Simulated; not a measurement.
# A series of single points on CuPd

System: CuPd (2 atoms in the cell).
Method: Kohn-Sham DFT of a periodic cell, PBEsol, built-in PAW, no spin polarisation.

The 5 runs differ only in the geometry, by an even scaling of the cell at fixed fractional positions. The structure derives from a Materials Project entry.

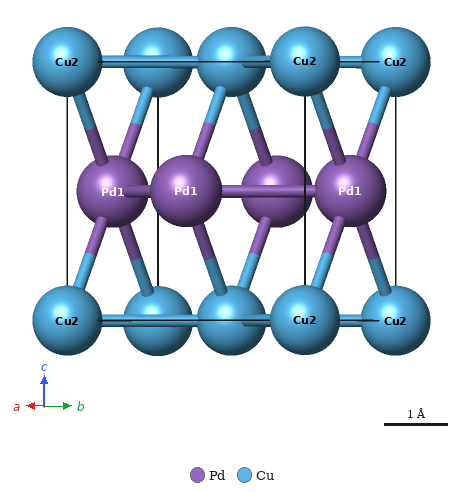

Figure 1. The structure of run 3 (ball-and-stick view of the cell 2 times as large as that of the calculation, set on its symmetry axes, seen at an oblique angle; atoms are numbered from 1 in the order of the input). An atom can appear more than once, as a periodic image.

**Input of run 3**
```yaml
crystal:
  lattice:
    - [1.5071432905, -2.1822247906, 0.0]
    - [1.5071432905, 2.1822247906, 0.0]
    - [0.0, 0.0, 4.1598907772]
  atoms:
    - { symbol: Pd, position: [0.5, 0.5, 0.5] }
    - { symbol: Cu, position: [0.0, 0.0, 0.0] }
hamiltonian:
  xc: pbesol
  pseudopotentials: { kind: paw }
kpoints:
  mp_grid: { grid: [11, 11, 7] }
scf:
  occupations: { method: fermi_dirac, width: 0.05 }
output:
  forces: true
  stress: true
  eigenvalues: true
```

Command:
```bash
dft run input.yaml --threads 2 --pin off --max-ram 5632MiB --backend cpu --events-out ev --progress --plain --runs-dir out
```

Lattice vectors (Å) and fractional positions of run 3:
```
   1.507143   -2.182225    0.000000
   1.507143    2.182225    0.000000
   0.000000    0.000000    4.159891
Pd  0.500000  0.500000  0.500000
Cu  0.000000  0.000000  0.000000
```

Run 4 differs from it as follows:
```diff
-    - [1.5071432905, -2.1822247906, 0.0]
-    - [1.5071432905, 2.1822247906, 0.0]
-    - [0.0, 0.0, 4.1598907772]
+    - [1.527375816, -2.2115198942, 0.0]
+    - [1.527375816, 2.2115198942, 0.0]
+    - [0.0, 0.0, 4.215734901]
```

**Results, with one run withheld**

| run | volume per atom (Å³) | free energy per atom, from the lowest run given (meV) | pressure (GPa) |
| --- | --- | --- | --- |
| 1 | 13.123 | 0.00 | 1.44 |
| 2 | 13.402 | 0.81 | −2.29 |
| 3 | 13.682 | 7.71 | −5.56 |
| 4 | 14.240 | ? | ? |
| 5 | 14.519 | 57.89 | −13.13 |

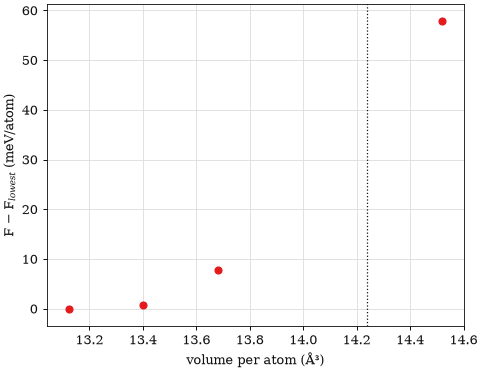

Figure 2. Free energy per atom of the runs given; the dotted line marks run 4.

Estimate the energy of run 4 from the others.

A quadratic polynomial in V^(−2/3) (the Birch–Murnaghan form), fitted to the 4 runs given, misses them by at most 0.05 meV per atom. With x = V^(−2/3) − 0.17495 Å⁻², it reads F = 7.1239 − 3879.6 x + 4.986e+05 x² (meV per atom). At run 4 it gives 36.69 meV per atom, and the run itself gives 36.87. The slope of the fit gives a pressure −dF/dV of −10.98 GPa there, and the run prints −10.94 GPa. The fit has its minimum at 13.222 Å³ per atom, where V d²F/dV² gives 172 GPa. Cell shape and fractional positions are held, so this is the stiffness under even scaling; the relaxed bulk modulus wasn't computed.

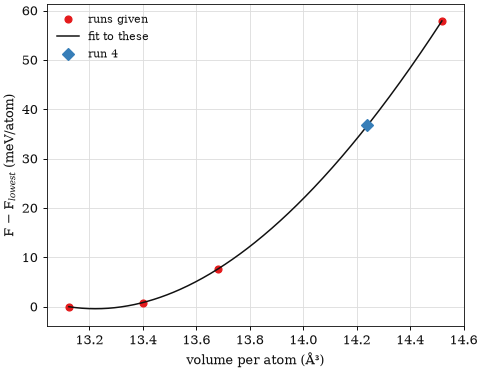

Figure 3. The fit and the withheld run.

**Output, shortened to warnings, some set-up lines, iterations and results (run 4)**
```
Basis set: ecut = 420 eV, 577 PW (Γ), exchange–correlation on 36×36×60 points (8 copies of the dense FFT grid, shifted against one another)
Symmetry: 8 space group operations
k-points: 144 of 847
Initial density: superposition of atomic densities (neutral atoms: chi_scale 0, normalization atom), corrected by the library's trained network
[...]
SCF iter   1: F=—  HF=-13495.386124 eV  |F-HF|=—  |Δ(HF+E_count)|=         —  Δρ=1.36e-2  dr2=4.13e-2  ethr=1.77e-3  ⟨swp⟩=5.8  Hψ=13505  notcnv=0
SCF iter   2: F=—  HF=-13495.379764 eV  |F-HF|=—  |Δ(HF+E_count)|=   6.36e-3  Δρ=6.52e-3  dr2=1.79e-2  ethr=1.12e-4  ⟨swp⟩=2.6  Hψ=6533  notcnv=0  defer=29
SCF iter   3: F=—  HF=-13495.376995 eV  |F-HF|=—  |Δ(HF+E_count)|=   2.77e-3  Δρ=1.21e-3  dr2=5.69e-4  ethr=4.84e-5  ⟨swp⟩=2.1  Hψ=3932  notcnv=0  defer=29
SCF iter   4: F=—  HF=-13495.376898 eV  |F-HF|=—  |Δ(HF+E_count)|=   9.78e-5  Δρ=6.45e-4  dr2=1.43e-4  ethr=1.54e-6  ⟨swp⟩=1.9  Hψ=4222  notcnv=0  defer=29
SCF iter   5: F=—  HF=-13495.376879 eV  |F-HF|=—  |Δ(HF+E_count)|=   1.85e-5  Δρ=8.38e-5  dr2=2.15e-6  ethr=3.86e-7  ⟨swp⟩=1.3  Hψ=3503  notcnv=0  defer=29
SCF iter   6: F=—  HF=-13495.376891 eV  |F-HF|=—  |Δ(HF+E_count)|=   1.15e-5  Δρ=1.58e-5  dr2=2.12e-8  ethr=2.70e-10  ⟨swp⟩=4.0  Hψ=14099  notcnv=0
SCF iter   7: F=-13495.376891 eV  HF=-13495.376891 eV  |F-HF|=5.09e-10  |Δ(HF+E_count)|=   2.78e-8  Δρ=2.23e-6  dr2=6.74e-10  ethr=5.72e-11  ⟨swp⟩=1.7  Hψ=10119  notcnv=0
SCF 1 converged in 7 iterations: F = -13495.376891 eV  dr2 = 6.74e-10
SCF converged after 7 iterations
Free energy (F): -13495.376891 eV
Harris-Foulkes:  -13495.376891 eV  (|F-HF|=5.09e-10)
Internal energy: -13495.366576 eV  (E = F + TS)
E sigma→0 (E₀):  -13495.371733 eV
Entropy (-TS):   -0.010314 eV (-5.157 meV/atom)
Fermi energy:    16.474515 eV
--- Per-component energies (eV) ---
  E_band       = -539.832352
  E_kinetic    = 812.367606
  E_local      = -6102.473487  (includes V_loc(G=0)·N_el)
  E_nonlocal   = 614.811604
  E_hartree    = 2622.936805
  E_xc         = -255.195508
  E_vxc        = -324.542534  (∫ρ·V_xc dr)
  E_paw        = -5314.872734  (= ΣΔE_a)
  E_vpaw       = -785.870758  (= ΣTr[D̂ρ^β])
  E_aug_tail   = 0.000454  (compensation charges beyond the density's cutoff)
  E_ewald      = -5873.450041
  E_core_change = 0.508726  (= ΣΔE_core)
  E_smearing   = -0.010314  (= −TS)
  E_closure    = -0.000000  (closes the sum)
  Σ components = -13495.376891   (vs F -13495.376891, Δ=0.00e0)
--- Forces (eV/Å), atoms counted from 1 ---
  atom   1  Pd     0.00000000    -0.00000000     0.00000000
  atom   2  Cu     0.00000000     0.00000000     0.00000000
  max |Σ_I F_I| component: 1.28e-29 eV/Å
--- Stress (GPa, compression-positive) ---
      -10.890916       0.000000       0.000000
        0.000000     -11.251041       0.000000
        0.000000       0.000000     -10.668826
  P = ⅓ Tr σ = -10.9369 GPa (-109.369 kbar)
```

Cost: 5 timed runs behind this (PBEsol single point; inputs of 2 atoms) took 1.1 to 1.3 s of wall time each (median 1.1 s), on 2 threads of Intel Xeon 6975P-C (Granite Rapids). The hosts were shared, and the program was a development build.
